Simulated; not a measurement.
# Which band structure is which?

AlClO and GaClO in single layers of one structure, both from a PBE calculation by the program. They differ in one element alone, Al and Ga, which stand in one column of the periodic table. Each panel has its zero at its own valence-band top.

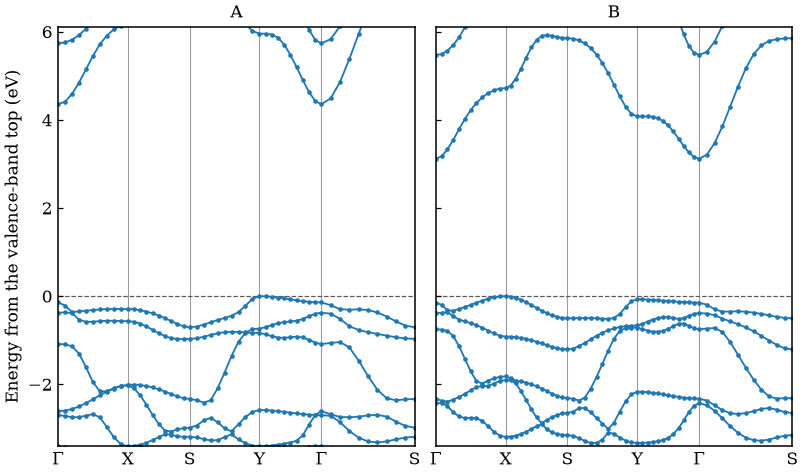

**Which panel shows which compound? The gap falls down the column in these runs.**

A is AlClO and B is GaClO.

| compound | a (Å) | gap on the path (eV) | kind | valence top | conduction bottom |
| --- | --- | --- | --- | --- | --- |
| AlClO | 3.16 | 4.35 | indirect | Y | Γ |
| GaClO | 3.22 | 3.12 | indirect | X | Γ |

Both gaps are indirect on this path.

Measured cost of the runs behind these results (SCF and bands, PBE, 3 atoms, cutoff 420 eV), on shared hosts:

| formula | k-mesh | hardware | wall time |
| --- | --- | --- | --- |
| AlClO | 7×6×1 | 4 threads of Arm Neoverse V1 | 5.2 s |
| GaClO | 8×7×1 | 4 threads of Arm Neoverse V2 | 7.9 s |
